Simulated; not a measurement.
# Neighbours in SrLiH₃, shell by shell

SrLiH₃ in the tetragonal space group P4/mbm; a = 6.252 Å and c = 4.434 Å. The picture shows the structure after relaxing cell and atoms with PBEsol.

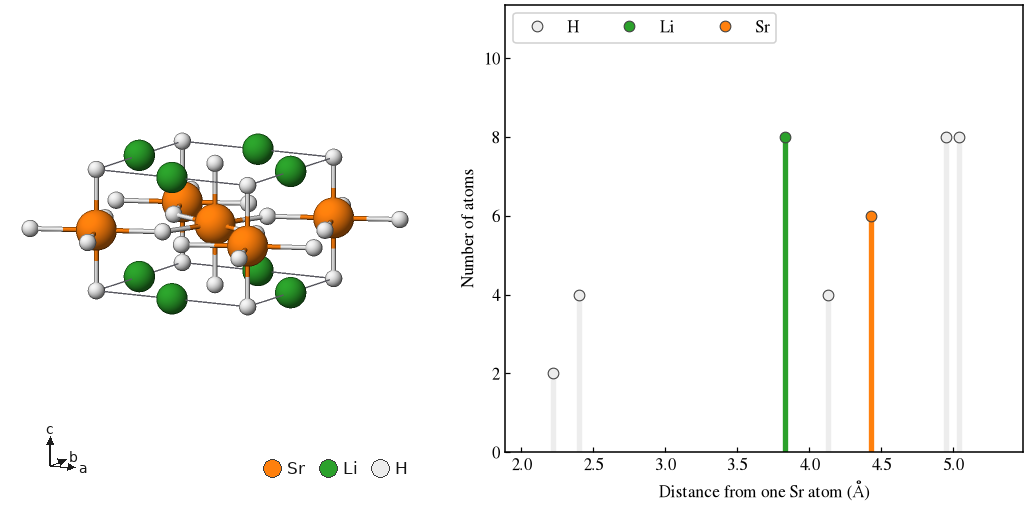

Counting outward from one Sr, the atoms come in shells: 2 H at 2.22 Å, 4 H at 2.40 Å, 8 Li at 3.83 Å and 4 H at 4.13 Å. A pair distribution function has its peaks at these distances, each broadened by the atoms' motion. The nearest other Sr atoms lie 4.43 Å away, 2.00 times as far as the first shell.

```
distance (Å)  element  atoms
       2.217        H      2
       2.399        H      4
       3.833       Li      8
       4.130        H      4
       4.425       Sr      6
       4.946        H      8
       5.042        H      8
```

Whether SrLiH₃ takes this structure at room conditions isn't tested here.

Measured cost: 9.9 s on 4 threads of AMD EPYC 9R45 (Zen 5), shared host (cell relaxation, PBEsol, SrLiH3, 10 atoms, k-mesh 4×4×6, cutoff 420 eV).
